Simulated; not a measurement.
# Ge: geometry relaxation (part 1 of 2)

The run: geometry relaxation of Ge (Im-3m, 1 atom in the cell). Method and program: DFT PBEsol, scalar-relativistic, plane waves, PAW, no spin polarisation.

The structure was made by swapping elements on the sites of another compound; it need not be a known phase. It belongs to a series of runs on one base structure; here: Ti -> Ge on all its sites, cell and atoms relaxed.

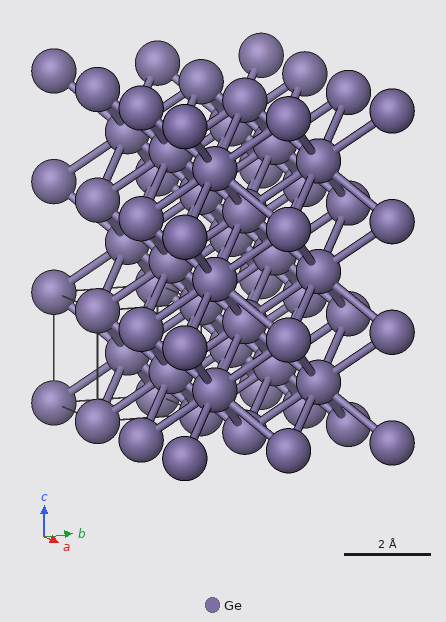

Figure 1. The starting structure (ball-and-stick view of the cell 2 times as large as that of the calculation, set on its symmetry axes, repeated 3 × 2 × 3, seen slightly off an axis).

The input:
```yaml
crystal:
  lattice:
    - [-1.3208802906, 1.3208802906, 1.3208802906]
    - [1.3208802906, -1.3208802906, 1.3208802906]
    - [1.3208802906, 1.3208802906, -1.3208802906]
  atoms:
    - { symbol: Ge, position: [0.0, 0.0, 0.0] }
basis:
  ecutwfc: 420
kpoints:
  mp_grid: { grid: [10, 10, 10] }
hamiltonian:
  xc: pbesol
scf:
  occupations: { method: gaussian, width: 0.1 }
output:
  forces: true
  stress: true
  eigenvalues: true
relax:
  adjacent_minimum: "off"
  f_tol: 0.05
  max_steps: 60
  cell: { stress_tol: 0.5 }
```

Run as:
```bash
dft run input.yaml --threads 1 --pin off --max-ram 2560MiB --backend cpu --events-out ev --progress --plain --runs-dir out
```

Log:
```
Engine: dft, aarch64-unknown-linux-gnu
Pseudopotentials: kind: paw
Pseudopotential: Ge, paw, valence charge 14, recommended cutoff 420 eV (normal), Ge.paw
Functional definition: PBEsol
  exchange = pbesol_x
  correlation = pbesol_c
Crystal: 1 atoms, lattice volume = 9.218 Å³
Basis set: ecut = 420 eV, 177 PW (Γ), exchange–correlation on 32×32×32 points (8 copies of the dense FFT grid, shifted against one another)
Bands: 11, of which v1, the nominal top of the filled ones, is band 7 counted from 1 (6 counted from 0)
Symmetry: 48 space group operations
Space group: Im-3m (ITA 229), of the structure as read, at distance tolerance 2.1e-5 Å
k-points: 47 of 1000
Non-local potential: Ge, projectors of the file, l = 0: 2, l = 1: 2, l = 2: 3, l = 3: 1
PAW form: soft (Blöchl's): semilocal exchange-correlation on the pseudo side does not see the compensation charge
PAW frozen core: Ge, regenerated for the run's functional, and the local potential with it (the file was generated under x = pbe(κ = 0.804, μ = 0.2195149727645171), c = pbe(β = 0.06672455060314922))
PAW one-centre angular grid: Ge, 590 points (default); XC on 64 Gauss nodes
Initial density: superposition of atomic densities (neutral atoms: chi_scale 0, normalization atom), corrected by the library's trained network
Initial wavefunctions: pseudopotential atomic-orbital guess
Functional: x = pbesol(κ = 0.804, μ = 0.12345679012345678), c = pbesol(β = 0.046)
SCF iter   1: F=—  HF=-4249.598665 eV  |F-HF|=—  |Δ(HF+E_count)|=         —  Δρ=1.43e-2  dr2=5.88e-3  ethr=1.77e-3  ⟨swp⟩=5.1  Hψ=2750  notcnv=0
preconditioner: auto → none  [insulator: Δε(μ)=0.263 eV  Ē_g=33.305 eV  σ=0.100 eV  W_gap=0.52  n_scr=0 (ndim 8)  ℏωp=45.8 eV  f_vac=0.000  D(μ)=0.30/eV (n_scr^D=0)  ε∞_Penn≈2.9]
SCF iter   2: F=—  HF=-4249.595536 eV  |F-HF|=—  |Δ(HF+E_count)|=   3.13e-3  Δρ=5.10e-3  dr2=6.44e-4  ethr=4.20e-5  ⟨swp⟩=2.4  Hψ=1306  notcnv=0  defer=6
SCF iter   3: F=—  HF=-4249.595506 eV  |F-HF|=—  |Δ(HF+E_count)|=   3.02e-5  Δρ=1.69e-3  dr2=7.15e-5  ethr=4.60e-6  ⟨swp⟩=1.0  Hψ=501  notcnv=0  defer=6
SCF iter   4: F=—  HF=-4249.595506 eV  |F-HF|=—  |Δ(HF+E_count)|=   3.19e-7  Δρ=4.33e-5  dr2=8.03e-8  ethr=5.11e-7  ⟨swp⟩=1.0  Hψ=506  notcnv=0  defer=6
iter 5 did not close the SCF: its close was put off for the readings that it lacked (scf_convergence_deferred on its scf_iter line)
SCF iter   5: F=-4249.595506 eV  HF=-4249.595506 eV  |F-HF|=5.66e-9  |Δ(HF+E_count)|=   4.42e-8  Δρ=7.59e-6  dr2=1.84e-9  ethr=5.74e-10  ⟨swp⟩=2.0  Hψ=826  notcnv=0  defer=6
SCF iter   6: F=-4249.595506 eV  HF=-4249.595506 eV  |F-HF|=1.46e-11  |Δ(HF+E_count)|=   2.40e-9  Δρ=8.75e-7  dr2=3.32e-11  ethr=1.31e-11  ⟨swp⟩=2.1  Hψ=1775  notcnv=0
SCF 1 converged in 6 iterations: F = -4249.595506 eV  dr2 = 3.32e-11
  greatest PAW one-centre occupation: 0.999 electrons in one spin orbital (limit 2), on the Ge atom at site 0 (counted from 0), in its partial waves of l = 2
relax step   1: F+E_penalty+E_count = -4249.59550566 eV  Δ(F+E_penalty+E_count) = +0.000e0 eV  max|allowed force component| = 0.000e0 eV/Å  Δτ_max = 0.0000 Å  P = +242.644 GPa  Ω = 9.218 Å³  (6 SCF iters, dr2 threshold 1.00e-7 eV, accepted)
Crystal: 1 atoms, lattice volume = 10.633 Å³
Basis set: ecut = 420 eV, 201 PW (Γ), exchange–correlation on 32×32×32 points (8 copies of the dense FFT grid, shifted against one another)
Initial density: handed on by an earlier stage of this run
Initial wavefunctions: those handed on with the density
iter 1 solved again at ethr=2.90e-5 eV; its pass at ethr=3.10e-3 eV (dr2=4.06e-3 eV) is discarded
SCF iter   1: F=—  HF=-4251.228017 eV  |F-HF|=—  |Δ(HF+E_count)|=         —  Δρ=7.48e-3  dr2=4.16e-3  ethr=2.90e-5  ⟨swp⟩=1.0  Hψ=4307  notcnv=0
preconditioner: auto → none  [metal: Δε(μ)=0.147 eV  Ē_g=31.955 eV  σ=0.100 eV  W_gap=0.49  n_scr=0 (ndim 8)  ℏωp=42.6 eV  f_vac=0.000  D(μ)=0.35/eV (n_scr^D=0)]
SCF iter   2: F=—  HF=-4251.227926 eV  |F-HF|=—  |Δ(HF+E_count)|=   9.16e-5  Δρ=3.33e-3  dr2=7.52e-4  ethr=2.90e-5  ⟨swp⟩=2.9  Hψ=908  notcnv=0
SCF iter   3: F=—  HF=-4251.228446 eV  |F-HF|=—  |Δ(HF+E_count)|=   5.20e-4  Δρ=3.60e-4  dr2=3.97e-6  ethr=5.37e-6  ⟨swp⟩=2.0  Hψ=914  notcnv=0
SCF iter   4: F=—  HF=-4251.228455 eV  |F-HF|=—  |Δ(HF+E_count)|=   9.46e-6  Δρ=1.23e-5  dr2=1.34e-8  ethr=7.14e-10  ⟨swp⟩=4.1  Hψ=2597  notcnv=0
SCF iter   5: F=-4251.228455 eV  HF=-4251.228455 eV  |F-HF|=2.55e-8  |Δ(HF+E_count)|=   6.45e-9  Δρ=1.14e-5  dr2=6.36e-9  ethr=9.54e-11  ⟨swp⟩=2.0  Hψ=1798  notcnv=0
SCF 2 converged in 5 iterations: F = -4251.228455 eV  dr2 = 6.36e-9
relax step   2: F+E_penalty+E_count = -4251.22845520 eV  Δ(F+E_penalty+E_count) = -1.633e0 eV  max|allowed force component| = 0.000e0 eV/Å  Δτ_max = 0.0000 Å  P = +137.834 GPa  Ω = 10.633 Å³  energy of the carried Pulay correction = -1.545e-3 eV  (5 SCF iters, dr2 threshold 1.00e-7 eV, accepted)
Crystal: 1 atoms, lattice volume = 12.186 Å³
Basis set: ecut = 420 eV, 225 PW (Γ), exchange–correlation on 32×32×32 points (8 copies of the dense FFT grid, shifted against one another)
iter 1 solved again at ethr=2.17e-5 eV; its pass at ethr=3.10e-3 eV (dr2=3.04e-3 eV) is discarded
SCF iter   1: F=—  HF=-4252.228040 eV  |F-HF|=—  |Δ(HF+E_count)|=         —  Δρ=6.10e-3  dr2=3.12e-3  ethr=2.17e-5  ⟨swp⟩=1.7  Hψ=4473  notcnv=0
preconditioner: auto → none  [insulator: Δε(μ)=0.117 eV  Ē_g=30.553 eV  σ=0.100 eV  W_gap=0.51  n_scr=0 (ndim 8)  ℏωp=39.8 eV  f_vac=0.000  D(μ)=0.53/eV (n_scr^D=0)  ε∞_Penn≈2.7]
SCF iter   2: F=—  HF=-4252.227929 eV  |F-HF|=—  |Δ(HF+E_count)|=   1.12e-4  Δρ=2.81e-3  dr2=6.05e-4  ethr=2.17e-5  ⟨swp⟩=2.0  Hψ=834  notcnv=0
SCF iter   3: F=—  HF=-4252.228208 eV  |F-HF|=—  |Δ(HF+E_count)|=   2.79e-4  Δρ=3.14e-4  dr2=4.04e-6  ethr=4.32e-6  ⟨swp⟩=2.0  Hψ=846  notcnv=0
SCF iter   4: F=—  HF=-4252.228186 eV  |F-HF|=—  |Δ(HF+E_count)|=   2.20e-5  Δρ=9.94e-5  dr2=7.48e-7  ethr=2.88e-8  ⟨swp⟩=2.0  Hψ=841  notcnv=0
SCF iter   5: F=-4252.228184 eV  HF=-4252.228184 eV  |F-HF|=2.01e-10  |Δ(HF+E_count)|=   1.54e-6  Δρ=8.69e-6  dr2=3.92e-9  ethr=7.14e-10  ⟨swp⟩=3.3  Hψ=2426  notcnv=0
SCF 3 converged in 5 iterations: F = -4252.228184 eV  dr2 = 3.92e-9
  greatest PAW one-centre occupation: 0.998 electrons in one spin orbital (limit 2), on the Ge atom at site 0 (counted from 0), in its partial waves of l = 2
relax step   3: F+E_penalty+E_count = -4252.22818401 eV  Δ(F+E_penalty+E_count) = -9.997e-1 eV  max|allowed force component| = 0.000e0 eV/Å  Δτ_max = 0.0000 Å  P = +74.762 GPa  Ω = 12.186 Å³  energy of the carried Pulay correction = -3.007e-3 eV  (5 SCF iters, dr2 threshold 1.00e-7 eV, accepted)
Crystal: 1 atoms, lattice volume = 13.883 Å³
Basis set: ecut = 420 eV, 249 PW (Γ), exchange–correlation on 32×32×32 points (8 copies of the dense FFT grid, shifted against one another)
iter 1 solved again at ethr=1.12e-5 eV; its pass at ethr=3.10e-3 eV (dr2=1.57e-3 eV) is discarded
SCF iter   1: F=—  HF=-4252.777255 eV  |F-HF|=—  |Δ(HF+E_count)|=         —  Δρ=4.38e-3  dr2=1.65e-3  ethr=1.12e-5  ⟨swp⟩=1.5  Hψ=4439  notcnv=0
preconditioner: auto → none  [insulator: Δε(μ)=0.285 eV  Ē_g=29.378 eV  σ=0.100 eV  W_gap=0.50  n_scr=0 (ndim 8)  ℏωp=37.3 eV  f_vac=0.000  D(μ)=0.32/eV (n_scr^D=0)  ε∞_Penn≈2.6]
SCF iter   2: F=—  HF=-4252.776527 eV  |F-HF|=—  |Δ(HF+E_count)|=   7.28e-4  Δρ=2.33e-3  dr2=5.16e-4  ethr=1.12e-5  ⟨swp⟩=2.0  Hψ=752  notcnv=0
SCF iter   3: F=—  HF=-4252.776542 eV  |F-HF|=—  |Δ(HF+E_count)|=   1.54e-5  Δρ=4.13e-4  dr2=8.36e-6  ethr=3.68e-6  ⟨swp⟩=2.5  Hψ=724  notcnv=0
SCF iter   4: F=—  HF=-4252.776520 eV  |F-HF|=—  |Δ(HF+E_count)|=   2.24e-5  Δρ=9.37e-5  dr2=6.25e-7  ethr=5.97e-8  ⟨swp⟩=2.1  Hψ=781  notcnv=0
SCF iter   5: F=-4252.776521 eV  HF=-4252.776521 eV  |F-HF|=1.41e-8  |Δ(HF+E_count)|=   1.50e-6  Δρ=1.12e-5  dr2=1.28e-8  ethr=7.14e-10  ⟨swp⟩=5.0  Hψ=2519  notcnv=0
SCF 4 converged in 5 iterations: F = -4252.776521 eV  dr2 = 1.28e-8
relax step   4: F+E_penalty+E_count = -4252.77652119 eV  Δ(F+E_penalty+E_count) = -5.483e-1 eV  max|allowed force component| = 0.000e0 eV/Å  Δτ_max = 0.0000 Å  P = +32.200 GPa  Ω = 13.883 Å³  energy of the carried Pulay correction = -4.385e-3 eV  (5 SCF iters, dr2 threshold 1.00e-7 eV, accepted)
Crystal: 1 atoms, lattice volume = 15.513 Å³
Basis set: ecut = 420 eV, 321 PW (Γ), exchange–correlation on 32×32×32 points (8 copies of the dense FFT grid, shifted against one another)
iter 1 solved again at ethr=4.86e-6 eV; its pass at ethr=3.10e-3 eV (dr2=6.80e-4 eV) is discarded
SCF iter   1: F=—  HF=-4252.948631 eV  |F-HF|=—  |Δ(HF+E_count)|=         —  Δρ=3.05e-3  dr2=6.94e-4  ethr=4.86e-6  ⟨swp⟩=1.3  Hψ=4285  notcnv=0
preconditioner: auto → none  [insulator: Δε(μ)=0.155 eV  Ē_g=28.518 eV  σ=0.100 eV  W_gap=0.54  n_scr=0 (ndim 8)  ℏωp=35.3 eV  f_vac=0.000  D(μ)=0.38/eV (n_scr^D=0)  ε∞_Penn≈2.5]
SCF iter   2: F=—  HF=-4252.946367 eV  |F-HF|=—  |Δ(HF+E_count)|=   2.26e-3  Δρ=2.26e-3  dr2=5.42e-4  ethr=4.86e-6  ⟨swp⟩=2.0  Hψ=823  notcnv=0
SCF iter   3: F=—  HF=-4252.946200 eV  |F-HF|=—  |Δ(HF+E_count)|=   1.67e-4  Δρ=5.41e-4  dr2=2.54e-5  ethr=3.87e-6  ⟨swp⟩=1.6  Hψ=590  notcnv=0
SCF iter   4: F=—  HF=-4252.946203 eV  |F-HF|=—  |Δ(HF+E_count)|=   3.01e-6  Δρ=6.54e-5  dr2=5.29e-7  ethr=1.82e-7  ⟨swp⟩=2.0  Hψ=786  notcnv=0
SCF iter   5: F=-4252.946203 eV  HF=-4252.946203 eV  |F-HF|=2.11e-8  |Δ(HF+E_count)|=   2.70e-7  Δρ=1.50e-5  dr2=1.79e-8  ethr=7.14e-10  ⟨swp⟩=5.0  Hψ=2515  notcnv=0
SCF 5 converged in 5 iterations: F = -4252.946203 eV  dr2 = 1.79e-8
  greatest PAW one-centre occupation: 0.997 electrons in one spin orbital (limit 2), on the Ge atom at site 0 (counted from 0), in its partial waves of l = 2
relax step   5: F+E_penalty+E_count = -4252.94620333 eV  Δ(F+E_penalty+E_count) = -1.697e-1 eV  max|allowed force component| = 0.000e0 eV/Å  Δτ_max = 0.0000 Å  P = +2.409 GPa  Ω = 15.513 Å³  energy of the carried Pulay correction = -5.536e-3 eV  (5 SCF iters, dr2 threshold 1.00e-7 eV, accepted)
Crystal: 1 atoms, lattice volume = 15.661 Å³
iter 1 solved again at ethr=9.48e-8 eV; its pass at ethr=3.10e-3 eV (dr2=1.33e-5 eV) is discarded
SCF iter   1: F=—  HF=-4252.947207 eV  |F-HF|=—  |Δ(HF+E_count)|=         —  Δρ=2.59e-4  dr2=3.90e-6  ethr=9.48e-8  ⟨swp⟩=3.0  Hψ=3917  notcnv=0
preconditioner: auto → none  [insulator: Δε(μ)=0.143 eV  Ē_g=28.489 eV  σ=0.100 eV  W_gap=0.53  n_scr=0 (ndim 8)  ℏωp=35.1 eV  f_vac=0.000  D(μ)=0.40/eV (n_scr^D=0)  ε∞_Penn≈2.5]
SCF iter   2: F=—  HF=-4252.947191 eV  |F-HF|=—  |Δ(HF+E_count)|=   1.60e-5  Δρ=2.29e-4  dr2=5.39e-6  ethr=2.78e-8  ⟨swp⟩=2.0  Hψ=847  notcnv=0
SCF iter   3: F=—  HF=-4252.947190 eV  |F-HF|=—  |Δ(HF+E_count)|=   1.85e-6  Δρ=6.37e-5  dr2=3.56e-7  ethr=2.78e-8  ⟨swp⟩=1.9  Hψ=590  notcnv=0
SCF iter   4: F=-4252.947189 eV  HF=-4252.947189 eV  |F-HF|=5.82e-10  |Δ(HF+E_count)|=   1.63e-7  Δρ=6.65e-6  dr2=5.70e-9  ethr=7.14e-10  ⟨swp⟩=2.6  Hψ=1883  notcnv=0
SCF 6 converged in 4 iterations: F = -4252.947189 eV  dr2 = 5.70e-9
relax step   6: F+E_penalty+E_count = -4252.94718941 eV  Δ(F+E_penalty+E_count) = -9.861e-4 eV  max|allowed force component| = 0.000e0 eV/Å  Δτ_max = 0.0000 Å  P = -0.068 GPa  Ω = 15.661 Å³  energy of the carried Pulay correction = -5.633e-3 eV  (4 SCF iters, dr2 threshold 1.00e-7 eV, accepted)
Basis set: ecut = 420 eV, 321 PW (Γ), exchange–correlation on 40×40×40 points (8 copies of the dense FFT grid, shifted against one another)
Initial wavefunctions: pseudopotential atomic-orbital guess (no wavefunctions were taken with the density)
iter 1 solved again at ethr=9.51e-6 eV; its pass at ethr=3.10e-3 eV (dr2=1.33e-3 eV) is discarded
SCF iter   1: F=—  HF=-4253.079946 eV  |F-HF|=—  |Δ(HF+E_count)|=         —  Δρ=1.73e-2  dr2=1.32e-3  ethr=9.51e-6  ⟨swp⟩=1.1  Hψ=3634  notcnv=0
preconditioner: auto → none  [insulator: Δε(μ)=0.144 eV  Ē_g=28.487 eV  σ=0.100 eV  W_gap=0.54  n_scr=0 (ndim 8)  ℏωp=35.1 eV  f_vac=0.000  D(μ)=0.40/eV (n_scr^D=0)  ε∞_Penn≈2.5]
SCF iter   2: F=—  HF=-4253.102439 eV  |F-HF|=—  |Δ(HF+E_count)|=   2.25e-2  Δρ=9.36e-3  dr2=1.41e-3  ethr=9.45e-6  ⟨swp⟩=2.0  Hψ=1034  notcnv=0
SCF iter   3: F=—  HF=-4253.108172 eV  |F-HF|=—  |Δ(HF+E_count)|=   5.73e-3  Δρ=3.74e-3  dr2=1.14e-4  ethr=9.45e-6  ⟨swp⟩=2.0  Hψ=836  notcnv=0
SCF iter   4: F=—  HF=-4253.109263 eV  |F-HF|=—  |Δ(HF+E_count)|=   1.09e-3  Δρ=1.51e-4  dr2=6.89e-7  ethr=8.15e-7  ⟨swp⟩=2.9  Hψ=795  notcnv=0
SCF iter   5: F=—  HF=-4253.109262 eV  |F-HF|=—  |Δ(HF+E_count)|=   9.59e-7  Δρ=1.22e-5  dr2=2.19e-8  ethr=4.92e-9  ⟨swp⟩=2.0  Hψ=590  notcnv=0
SCF iter   6: F=-4253.109262 eV  HF=-4253.109262 eV  |F-HF|=9.19e-11  |Δ(HF+E_count)|=   6.48e-9  Δρ=2.18e-6  dr2=3.51e-10  ethr=7.14e-12  ⟨swp⟩=2.5  Hψ=1802  notcnv=0
SCF 7 converged in 6 iterations: F = -4253.109262 eV  dr2 = 3.51e-10
```

Timing: the PBEsol cell relaxation behind this took 7.3 s of wall time on one thread of Arm Neoverse V1, with a peak memory of 0.27 GiB. The host was shared, and the program was a development build.
